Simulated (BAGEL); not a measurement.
# CH3Cl (chloromethane) at HF/3-21G (density fitting with qzvpp-jkfit)

What is the vertical ionisation energy of CH3Cl (chloromethane) at HF/3-21G (density fitting with qzvpp-jkfit)? 

The results are computed with BAGEL 1.2.2.

5 further runs of the same task are left out: 1 that didn't finish, 4 set aside as unsound or not needed. Runs told in other sessions of the task aren't counted.

**What was measured.**

NIST CCCBDB quotes, for the gas: vertical ionisation energy 11.29 eV; dipole moment 1.87 D.

The results are compared with them further down.

### Step 1. The system as given

CH3Cl has 5 atoms, charge 0, and is taken as a singlet. SMILES: `CCl`. The coordinates come from a PBE0-D4/def2-TZVP relaxation.

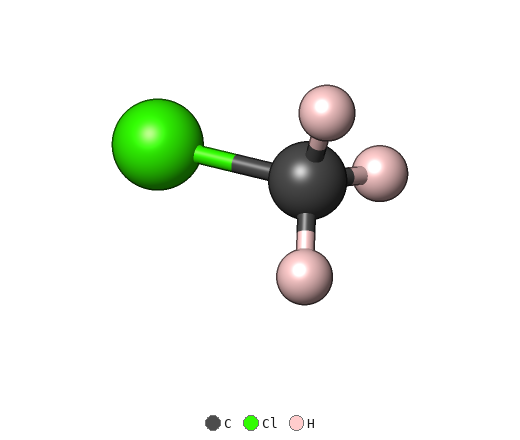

Viewed from a chosen angle; carbon dark grey, chlorine green, hydrogen pink.

### Step 2. A single-point energy at HF/3-21G (density fitting with qzvpp-jkfit)

Contents of calc.json:

```json
{ "bagel": [

{
  "title": "molecule",
  "basis": "3-21g",
  "df_basis": "qzvpp-jkfit",
  "angstrom": true,
  "geometry": [
    { "atom": "C", "xyz": [      -0.120900,       0.010000,       0.051300 ] },
    { "atom": "Cl", "xyz": [       1.469400,      -0.290800,      -0.672500 ] },
    { "atom": "H", "xyz": [      -0.284800,      -0.715400,       0.844700 ] },
    { "atom": "H", "xyz": [      -0.880000,      -0.097100,      -0.720100 ] },
    { "atom": "H", "xyz": [      -0.133800,       1.019700,       0.455100 ] }
  ]
},

{ "title": "hf", "charge": 0 },

{ "title": "print", "file": "orbitals.molden", "orbitals": true }

]}
```

Command:

```bash
$ BAGEL_NUM_THREADS=1 BAGEL calc.json > calc.out
```

The program printed:

```text
* using 1 threads per process

  ===============================================================
  ===============================================================

  *** Geometry ***

  { "atom" : "C", "xyz" : [     -0.228468,      0.018897,      0.096943 ] },
  { "atom" : "Cl", "xyz" : [      2.776764,     -0.549532,     -1.270841 ] },
  { "atom" : "H", "xyz" : [     -0.538194,     -1.351910,      1.596252 ] },
  { "atom" : "H", "xyz" : [     -1.662959,     -0.183492,     -1.360792 ] },
  { "atom" : "H", "xyz" : [     -0.252845,      1.926954,      0.860014 ] },

  Number of auxiliary basis functions:      257

  Since a DF basis is specified, we compute 2- and 3-index integrals:
    o Being stored without compression. Storage requirement is 0.002 GB

  Number of basis functions:       28
  Number of electrons      :       26

    * METHOD: MOLECULE                             0.06

  *** RHF ***

  === Nuclear Repulsion ===
    51.5382871537

      * DIIS with orbital gradients will be used.

  === RHF iteration (3-21g) ===
      0       -496.66263470          0.01421323           0.00
      1       -496.68300467          0.00378060           0.00
      2       -496.68420668          0.00134380           0.00
      3       -496.68441419          0.00018603           0.00
      4       -496.68441822          0.00004370           0.00
      5       -496.68441864          0.00000904           0.00
      6       -496.68441865          0.00000227           0.00
      7       -496.68441865          0.00000019           0.00
      8       -496.68441865          0.00000005           0.00
      9       -496.68441865          0.00000002           0.00
     10       -496.68441865          0.00000000           0.00
    * SCF iteration converged.

    * Permanent dipole moment:
           (    0.865395,    -0.163709,    -0.393859) a.u.

    * METHOD: HF                                   0.12

    * METHOD: PRINT                                0.00

  ===============================================================
```

Run time: 0.32 s. Hardware: 1 thread of Arm Neoverse N1, shared host.

### Step 3. The doublet cation

Contents of hf.json:

```json
{ "bagel": [

{
  "title": "molecule",
  "basis": "3-21g",
  "df_basis": "qzvpp-jkfit",
  "angstrom": "true",
  "geometry": [
    { "atom": "C", "xyz": [   -0.120900,    0.010000,    0.051300 ] },
    { "atom": "Cl", "xyz": [    1.469400,   -0.290800,   -0.672500 ] },
    { "atom": "H", "xyz": [   -0.284800,   -0.715400,    0.844700 ] },
    { "atom": "H", "xyz": [   -0.880000,   -0.097100,   -0.720100 ] },
    { "atom": "H", "xyz": [   -0.133800,    1.019700,    0.455100 ] }
  ]
},
{ "title": "uhf", "charge": 1, "nopen": 1 },
{ "title": "print", "file": "orbitals.molden", "orbitals": "true" }

]}
```

Command:

```bash
$ BAGEL_NUM_THREADS=1 BAGEL hf.json > hf.out
```

The program printed:

```text
* using 1 threads per process

  ===============================================================
  ===============================================================

  *** Geometry ***

  { "atom" : "C", "xyz" : [     -0.228468,      0.018897,      0.096943 ] },
  { "atom" : "Cl", "xyz" : [      2.776764,     -0.549532,     -1.270841 ] },
  { "atom" : "H", "xyz" : [     -0.538194,     -1.351910,      1.596252 ] },
  { "atom" : "H", "xyz" : [     -1.662959,     -0.183492,     -1.360792 ] },
  { "atom" : "H", "xyz" : [     -0.252845,      1.926954,      0.860014 ] },

  Number of auxiliary basis functions:      257

  Since a DF basis is specified, we compute 2- and 3-index integrals:
    o Being stored without compression. Storage requirement is 0.002 GB

  Number of basis functions:       28
  Number of electrons      :       26

    * METHOD: MOLECULE                             0.06

  *** Open-shell HF ***

  === Nuclear Repulsion ===
    51.5382871537

      * DIIS with orbital gradients will be used.

  === UHF iteration (3-21g) ===
      0       -496.23074813          0.03385482           0.01
      1       -496.27857134          0.01725576           0.01
      2       -496.28887762          0.00772784           0.01
      3       -496.29234337          0.00469126           0.01
      4       -496.29485497          0.00126455           0.01
      5       -496.29493798          0.00022376           0.01
      6       -496.29494704          0.00005696           0.01
      7       -496.29494893          0.00000777           0.01
      8       -496.29494946          0.00000411           0.01
      9       -496.29494965          0.00000202           0.01
     10       -496.29494971          0.00000039           0.01
     11       -496.29494971          0.00000027           0.01
     12       -496.29494971          0.00000016           0.01
     13       -496.29494971          0.00000006           0.01
     14       -496.29494971          0.00000003           0.01
     15       -496.29494971          0.00000002           0.01
[... 45 lines of this table left out ...]
     61       -496.29494972          0.00000043           0.01
     62       -496.29494972          0.00000003           0.01
     63       -496.29494972          0.00000112           0.01
     64       -496.29494972          0.00000039           0.01
     65       -496.29494972          0.00000059           0.01
     66       -496.29494972          0.00000033           0.01
     67       -496.29494972          0.00000004           0.01
     68       -496.29494972          0.00000001           0.01
    * SCF iteration converged.

    * S^2 (UHF) is 0.7539

    * Permanent dipole moment:
           (    0.604363,    -0.137905,    -0.253651) a.u.

    * METHOD: UHF                                  0.70

    * METHOD: PRINT                                0.00

  ===============================================================
```

Wall time 0.9 s (1 thread of Arm Neoverse N1, shared host).

### Step 4. What came out

At HF/3-21G (density fitting with qzvpp-jkfit):

| quantity | value |
| --- | --- |
| singlet CH3Cl: total energy | -496.68442 Eh |
| singlet CH3Cl: dipole moment | 2.45 D |
| singlet CH3Cl: HOMO energy | -11.89 eV |
| singlet CH3Cl: LUMO energy | 5.63 eV |
| singlet CH3Cl: HOMO–LUMO gap | 17.52 eV |
| doublet cation: total energy | -496.29495 Eh |
| doublet cation: ⟨S²⟩ | 0.754 |
| vertical ionisation energy (to the doublet cation) | 10.598 eV |

The vertical ionisation energy comes to 10.60 eV (244 kcal/mol). The negative HOMO energy of the first species, 11.89 eV, lies 1.30 eV above that difference. The measured vertical value is 11.29 eV (NIST CCCBDB): this level is 0.69 eV (6 %) too low. At HF/3-21G: Experiment gives 1.87 D for the dipole moment (NIST CCCBDB), so the computed value is 0.58 D (31 %) too high.
